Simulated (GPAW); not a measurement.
## Si K-edge XANES of Si on a C site in HfC

Aim: near-edge spectra at the defect, next to it and farther off in Si on a C site in HfC.

Method: X-ray absorption from dipole matrix elements to empty bands, plane-wave PAW PBE, without spin-orbit coupling, in GPAW 26.7.0.

The database entry behind the starting cell differs from later determinations by our own check (about 0.2 % long), so it need not match the best structure at ambient conditions.

## 1. The structure

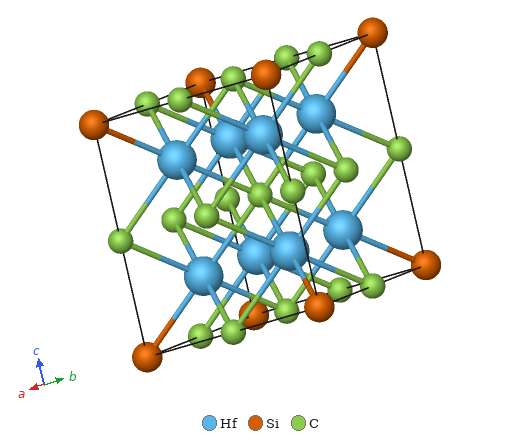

The starting structure, seen slightly off an axis (hafnium blue, silicon orange, carbon green). Bonds to atoms that aren't drawn are left out. Some periodic images of atoms are drawn too.

The cell holds 16 atoms: 8 Hf, 1 Si and 7 C. Cell: a = 6.576 Å, b = 6.576 Å, c = 6.576 Å, α = 60.0°, β = 60.0°, γ = 60.0°. It derives from HfC. Si on a C site, neutral, in a 16-site supercell of HfC.

Coordinates:

```xyz
16
Lattice="0.0000 4.6500 4.6500 4.6500 0.0000 4.6500 4.6500 4.6500 0.0000" Properties=species:S:1:pos:R:3 pbc="T T T"
Hf    2.3250    2.3250    2.3250
Hf    4.6500    4.6500    2.3250
Hf    4.6500    2.3250    4.6500
Hf    2.3250    4.6500    4.6500
Hf    6.9750    4.6500    4.6500
Hf    4.6500    6.9750    4.6500
Hf    4.6500    4.6500    6.9750
Hf    6.9750    6.9750    6.9750
Si    0.0000    0.0000    0.0000
C     2.3250    2.3250    0.0000
C     2.3250    0.0000    2.3250
C     0.0000    2.3250    2.3250
C     4.6500    2.3250    2.3250
C     2.3250    4.6500    2.3250
C     2.3250    2.3250    4.6500
C     4.6500    4.6500    4.6500
```

## 2. Relaxation

The cell was built by hand, so its atoms are relaxed first: near-edge features follow bond lengths closely.

File relax.py:

```python
import numpy as np
from ase import Atoms
from ase.parallel import parprint, paropen
from gpaw import GPAW, PW, FermiDirac, Mixer, MixerDif, setup_paths
from ase.optimize import BFGS

atoms = Atoms('Hf8SiC7',
    cell=[[0, 4.65, 4.65],
     [4.65, 0, 4.65],
     [4.65, 4.65, 0]],
    scaled_positions=[[0.25, 0.25, 0.25],
     [0.25, 0.25, 0.75],
     [0.25, 0.75, 0.25],
     [0.75, 0.25, 0.25],
     [0.25, 0.75, 0.75],
     [0.75, 0.25, 0.75],
     [0.75, 0.75, 0.25],
     [0.75, 0.75, 0.75],
     [0, 0, 0],
     [0, 0, 0.5],
     [0, 0.5, 0],
     [0.5, 0, 0],
     [0, 0.5, 0.5],
     [0.5, 0, 0.5],
     [0.5, 0.5, 0],
     [0.5, 0.5, 0.5]],
    pbc=True)
atoms.calc = GPAW(legacy_gpaw=True, mode=PW(400, force_complex_dtype=True), xc='PBE', setups={},
    kpts={'size': (3, 3, 3), 'gamma': True}, occupations=FermiDirac(0.08),
    charge=0, mixer=Mixer(0.1, 5, 50), maxiter=150,
    convergence={'density': 0.0001, 'eigenstates': 1e-6}, txt='relax.txt')
steps = []
opt = BFGS(atoms, logfile='-')
opt.attach(lambda: steps.append([atoms.get_potential_energy(), float(np.linalg.norm(atoms.get_forces(), axis=1).max())]))
done = opt.run(fmax=0.06, steps=35)
out = dict(done=bool(done), steps=steps, frac=atoms.get_scaled_positions().tolist())
import json
with paropen('out.json', 'w') as f:
    json.dump(out, f)
```

Command:

```
> OMP_NUM_THREADS=1 mpirun -n 4 gpaw python relax.py
```

Numbers of over 12 decimals in the logs are rounded to 6 here.

What it wrote:

```text
Input parameters:
  convergence: {density: 0.0001,
                eigenstates: 1e-06}
  kpts: {gamma: True,
         size: (3, 3, 3)}
  maxiter: 150
  mixer: {backend: pulay,
          beta: 0.1,
          method: separate,
          nmaxold: 5,
          weight: 50}
  mode: {ecut: 400.0,
         force_complex_dtype: True,
         name: pw}
  occupations: {fixmagmom: False,
                name: fermi-dirac,
[...]
1    64     12.47390    0.00000
  1    65     12.61644    0.00000

Fermi level: 11.44002

No gap
No difference between direct/indirect transitions

Forces in eV/Ang:
[...]
14 C    -0.00000    0.00000   -0.00000
 15 C     0.00000   -0.00000   -0.00000
Step     Time          Energy          fmax
BFGS:    0 22:49:04     -139.189685        4.516516
BFGS:    1 22:49:15     -140.350345        1.493040
BFGS:    2 22:49:23     -140.493400        0.004559
[key lines of the parts left out:]
Converged after 11 iterations.
Dipole moment: (-0.000000, -0.000000, -0.000000) |e|*Ang
Free energy:   -140.493400
```

Elapsed: 39 s, on 4 MPI ranks of Arm Neoverse V1, shared host; peak memory 0.31 GiB.

In 2 steps the energy fell by 1302 meV (energies extrapolated to zero smearing) and the largest force to 0.005 eV/Å. Atom 5 (Hf; the text counts from 1, the script from 0) is among those that moved most, by 0.10 Å.

## 3. The field without a hole

A plain self-consistent run shows whether there is a gap, which decides the set-up of the core-hole run.

File scf.py:

```python
import numpy as np
from ase import Atoms
from ase.parallel import parprint, paropen
from gpaw import GPAW, PW, FermiDirac, Mixer, MixerDif, setup_paths
from gpaw.test import gen
setup_paths.insert(0, '.')
gen('Si', name='nch1s', xcname='PBE', corehole=(1, 0, 0), write_xml=True)
from gpaw.mpi import world
world.barrier()

atoms = Atoms('Hf8SiC7',
    cell=[[0, 4.65, 4.65],
     [4.65, 0, 4.65],
     [4.65, 4.65, 0]],
    scaled_positions=[[0.25, 0.25, 0.25],
     [0.2603638, 0.2603638, 0.7396362],
     [0.2603638, 0.7396362, 0.2603638],
     [0.7396362, 0.2603638, 0.2603638],
     [0.2603638, 0.7396362, 0.7396362],
     [0.7396362, 0.2603638, 0.7396362],
     [0.7396362, 0.7396362, 0.2603638],
     [0.75, 0.75, 0.75],
     [0, 0, 0],
     [0, 0, 0.5],
     [0, 0.5, 0],
     [0.5, 0, 0],
     [0, 0.5, 0.5],
     [0.5, 0, 0.5],
     [0.5, 0.5, 0],
     [0.5, 0.5, 0.5]],
    pbc=True)
atoms.calc = calc = GPAW(legacy_gpaw=True, mode=PW(400, force_complex_dtype=True), xc='PBE', setups={8: 'nch1s'},
    kpts={'size': (5, 5, 5), 'gamma': True}, occupations=FermiDirac(0.05),
    charge=0, mixer=Mixer(0.1, 5, 50), maxiter=150,
    convergence={'density': 0.0001, 'eigenstates': 1e-6}, txt='scf.txt')
energy = atoms.get_potential_energy() + calc.get_reference_energy()
ef = calc.get_fermi_level()
out = dict(energy=energy, fermi=ef, forces=atoms.get_forces().tolist())
parprint(f'all-electron energy {energy:.4f} eV, Fermi level {ef:.4f} eV')
ev = np.array([[calc.get_eigenvalues(k, s) for k in range(len(calc.get_ibz_k_points()))] for s in range(calc.get_number_of_spins())])
out['homo'], out['lumo'], out['counts'] = ev[ev < ef].max(), ev[ev > ef].min(), sorted(set((ev < ef).sum((0, 2)).tolist()))
out['filled'] = (ev[:, 0] < ef).sum(1).tolist()
import json
with paropen('out.json', 'w') as f:
    json.dump(out, f)
```

Command:

```
> OMP_NUM_THREADS=1 mpirun -n 4 gpaw python scf.py
```

What it wrote:

```text
Input parameters:
  convergence: {density: 0.0001,
                eigenstates: 1e-06}
  kpts: {gamma: True,
         size: (5, 5, 5)}
  maxiter: 150
  mixer: {backend: pulay,
          beta: 0.1,
          method: separate,
          nmaxold: 5,
          weight: 50}
  mode: {ecut: 400.0,
         force_complex_dtype: True,
         name: pw}
  occupations: {fixmagmom: False,
                name: fermi-dirac,
                width: 0.05}
  setups: {8: nch1s}
  xc: PBE

Initialize ...

[... PAW data sets ...]

Reference energy: -3294168.663505  # eV

Spin-paired calculation

[... convergence settings ...]
Symmetries present (total): 48
  [... symmetry matrices ...]

125 k-points: 5 x 5 x 5 Monkhorst-Pack grid
10 k-points in the irreducible part of the Brillouin zone
       k-points in crystal coordinates                weights
   0:     0.00000000    0.00000000    0.00000000          1/125
   1:     0.20000000    0.20000000    0.00000000          6/125
   2:     0.20000000    0.20000000    0.20000000          8/125
   3:     0.40000000    0.20000000   -0.20000000         24/125
   4:     0.40000000    0.20000000    0.20000000         12/125
   5:     0.40000000    0.40000000   -0.40000000         24/125
   6:     0.40000000    0.40000000   -0.20000000         12/125
   7:     0.40000000    0.40000000    0.00000000          6/125
   8:     0.40000000    0.40000000    0.20000000         24/125
   9:     0.40000000    0.40000000    0.40000000          8/125

Wave functions: Plane wave expansion
  Cutoff energy: 400.000 eV
  Number of coefficients (min, max): 3639, 3695
  Pulay-stress correction: 0.000000 eV/Ang^3 (de/decut=0.000000)
  Using FFTW library
  Wavefunction extrapolation:
    Improved wavefunction reuse through dual PAW basis

Occupation numbers: Fermi-Dirac:
  width: 0.0500  # eV

Eigensolver
   Davidson(niter=2)

Densities:
  Coarse grid: 32*32*32 grid
  Fine grid: 64*64*64 grid
  Total Charge: 0.000000

Density mixing:
  Method: separate
  Backend: pulay
  Linear mixing parameter: 0.1
  old densities: 5
  Width of damping distribution: 1.1
  Damping of long wavelength oscillations: 50

[... Hamiltonian set-up ...]
Number of atoms: 16
Number of atomic orbitals: 136
Number of bands in calculation: 81
Number of valence electrons: 128
Bands to converge: occupied

... initialized

Initializing position-dependent things.

Density initialized from atomic densities
Creating initial wave functions:
  81 bands from LCAO basis set

                             Hf
                      Hf
                       Hf

                Hf    C    Hf
              C     Hf

                C     Hf
         C    Hf    C

             C
              C
       Si

Atomic positions and initial magnetic moments

Positions:
   0 Hf     2.325000    2.325000    2.325000    ( 0.0000,  0.0000,  0.0000)
   1 Hf     4.650000    4.650000    2.421383    ( 0.0000,  0.0000,  0.0000)
   2 Hf     4.650000    2.421383    4.650000    ( 0.0000,  0.0000,  0.0000)
   3 Hf     2.421383    4.650000    4.650000    ( 0.0000,  0.0000,  0.0000)
   4 Hf     6.878617    4.650000    4.650000    ( 0.0000,  0.0000,  0.0000)
   5 Hf     4.650000    6.878617    4.650000    ( 0.0000,  0.0000,  0.0000)
   6 Hf     4.650000    4.650000    6.878617    ( 0.0000,  0.0000,  0.0000)
[...]
13 C      2.325000    4.650000    2.325000    ( 0.0000,  0.0000,  0.0000)
  14 C      2.325000    2.325000    4.650000    ( 0.0000,  0.0000,  0.0000)
  15 C      4.650000    4.650000    4.650000    ( 0.0000,  0.0000,  0.0000)

Unit cell:
           periodic     x           y           z      points  spacing
  1. axis:    yes    0.000000    4.650000    4.650000    32     0.1678
  2. axis:    yes    4.650000    0.000000    4.650000    32     0.1678
  3. axis:    yes    4.650000    4.650000    0.000000    32     0.1678

  Lengths:   6.576093   6.576093   6.576093
  Angles:   60.000000  60.000000  60.000000

Effective grid spacing dv^(1/3) = 0.1831

iter:   1  -152.793972
iter:   2  -145.897050   -0.69  -0.90
iter:   3  -140.090075   +0.09  -1.02
iter:   4  -140.358214   -0.84  -1.47
iter:   5  -140.815367   -1.75  -1.53
iter:   6  -141.048988   -0.67  -1.56
iter:   7  -140.804910   -1.98  -1.83
iter:   8  -140.623383   -1.67  -1.97
iter:   9  -140.632104   -3.39  -2.64
iter:  10  -140.621251c  -3.32  -2.57
iter:  11  -140.620201c  -2.98  -2.87
iter:  12  -140.619946c  -4.31  -3.38
iter:  13  -140.619976c  -4.95  -3.69
iter:  14  -140.620041c  -5.07  -3.75
iter:  15  -140.619970c  -5.13  -3.71
iter:  16  -140.619973c  -6.91c -4.04c

Converged after 16 iterations.

Dipole moment: (-0.000000, -0.000000, -0.000000) |e|*Ang

Energy contributions relative to reference atoms: (reference = -3294168.663505)

Kinetic:       +234.579268
Potential:     -222.342134
External:        +0.000000
XC:            -149.620957
Entropy (-ST):   -0.015957
Local:           -3.228171
SIC:             +0.000000
--------------------------
Free energy:   -140.627951
Extrapolated:  -140.619973

Showing only first 2 kpts
 Kpt  Band  Eigenvalues  Occupancy
  0    62     11.56167    0.26849
  0    63     11.56170    0.26835
  0    64     12.58602    0.00000
  0    65     12.58602    0.00000

  1    62     11.25462    1.97261
  1    63     11.62140    0.08970
  1    64     11.62142    0.08967
  1    65     12.12510    0.00000

Fermi level: 11.46847

No gap
No difference between direct/indirect transitions

Forces in eV/Ang:
  0 Hf   -0.00000    0.00000    0.00000
  1 Hf    0.00000    0.00000    0.01866
  2 Hf   -0.00000    0.01866    0.00000
  3 Hf    0.01866   -0.00000   -0.00000
  4 Hf   -0.01866   -0.00000   -0.00000
  5 Hf   -0.00000   -0.01866   -0.00000
  6 Hf   -0.00000    0.00000   -0.01866
[...]
13 C     0.00000    0.00000   -0.00000
 14 C     0.00000    0.00000    0.00000
 15 C     0.00000    0.00000    0.00000
Scalar-relativistic atomic PBE calculation for Si (Silicon, Z=14)
Core hole in 1s state (1s occupation: 2.0)
450 radial gridpoints.
|------------------------------------------------|
|------------------------------------------------|
[... the atom generator's iteration count ...]

Energy contributions:
-------------------------
Kinetic:     +290.505138
XC:           -20.648327
Potential:   -559.674629
-------------------------
Total:       -289.817817

state      eigenvalue         ekin         rmax
-----------------------------------------------
1s^2.0 :   -65.623113    92.786473        0.073
2s^2.0 :    -5.126087    13.134468        0.455
2p^6.0 :    -3.511732    12.248328        0.388
3s^2.0 :    -0.397334     1.579131        1.789
3p^2.0 :    -0.149969     1.007513        2.155
-----------------------------------------------
(units: Bohr and Hartree)

Generating PAW setup
Kinetic energy of the core from tauc = 285.948705
Cutoffs:
rc(s)=2.000
rc(p)=2.000
rc(d)=2.000
rc(vbar)=1.800
rc(comp)=2.000
rc(nct)=2.000

Kinetic energy of the core states: 285.331851
Charge: 0.0
Core electrons: 10.0
Valence electrons: 4.0
Pseudo-core charge: 0.181389
Shape function alpha=2.500
Pseudo-electron charge 4.411452
state    eigenvalue         norm
--------------------------------
3s(2) :    -0.397334     1.109262
*s    :     0.602666
3p(2) :    -0.149969     1.005769
*p    :     0.850031
*d    :     0.000000
--------------------------------

Diagonalizing with gridspacing h=0.050

state   all-electron     PAW
-------------------------------
3s:      -0.397334    -0.397486
3p:      -0.149969    -0.150100
*d:                    0.031888
*f:                    0.068154
-------------------------------
all-electron energy -3294309.2835 eV, Fermi level 11.4685 eV
```

Run time: 34 s. Hardware: 4 MPI ranks; peak memory 0.25 GiB.

The mesh shows no gap, so the system is treated as a metal and the core electron is put at the Fermi level (neutral cell).

## 4. Cell without a hole, the energy reference

The photon energy needs a difference of total energies, so the cell and mesh of the coming hole run are first run without a hole.

Edit scf.py of step 3 so:

```diff
@@ -32,3 +32,3 @@
 atoms.calc = calc = GPAW(legacy_gpaw=True, mode=PW(400, force_complex_dtype=True), xc='PBE', setups={8: 'nch1s'},
-    kpts={'size': (5, 5, 5), 'gamma': True}, occupations=FermiDirac(0.05),
+    kpts={'size': (4, 4, 4), 'gamma': True}, occupations=FermiDirac(0.1),
     charge=0, mixer=Mixer(0.1, 5, 50), maxiter=150,
```

What it wrote:

```text
Input parameters:
  convergence: {density: 0.0001,
                eigenstates: 1e-06}
  kpts: {gamma: True,
         size: (4, 4, 4)}
  maxiter: 150
  mixer: {backend: pulay,
          beta: 0.1,
          method: separate,
          nmaxold: 5,
          weight: 50}
  mode: {ecut: 400.0,
         force_complex_dtype: True,
         name: pw}
  occupations: {fixmagmom: False,
                name: fermi-dirac,
[...]
3s(2) :    -0.397334     1.109262
*s    :     0.602666
3p(2) :    -0.149969     1.005769
*p    :     0.850031
*d    :     0.000000
--------------------------------

Diagonalizing with gridspacing h=0.050

state   all-electron     PAW
-------------------------------
3s:      -0.397334    -0.397486
3p:      -0.149969    -0.150100
*d:                    0.031888
*f:                    0.068154
-------------------------------
all-electron energy -3294309.2381 eV, Fermi level 11.4712 eV
[key lines of the parts left out:]
Converged after 16 iterations.
Dipole moment: (-0.000000, -0.000000, -0.000000) |e|*Ang
Free energy:   -140.620875
Fermi level: 11.47118
```

Elapsed: 28 s, on 4 MPI ranks; peak memory 0.3 GiB; 1.9 min of CPU time.

Reference energy: -3294309.238 eV with the cores included.

[end of part 1 of 3]

[Banner, clock and machine lines of the logs are left out without a mark of their own.]

[Logs are printed without paths, hosts, clocks, repeated set-up lines and the standing remarks that a program may print on its own settings, such as how far it seeks lower states.]

[Hosts, paths, dates, database ids (printed as entryN), source tags and the programs' standing remarks are cut or masked in the printed files.]

[Lists of maxima count a maximum above −3 eV only where it reaches 4 % of the highest in the window and stands out from its surroundings by 2 % of it (1.5 % where it reaches 55 %); shoulders and weaker maxima are passed over, and of the rest the first, up to two pre-edge ones and the few strongest are named.]
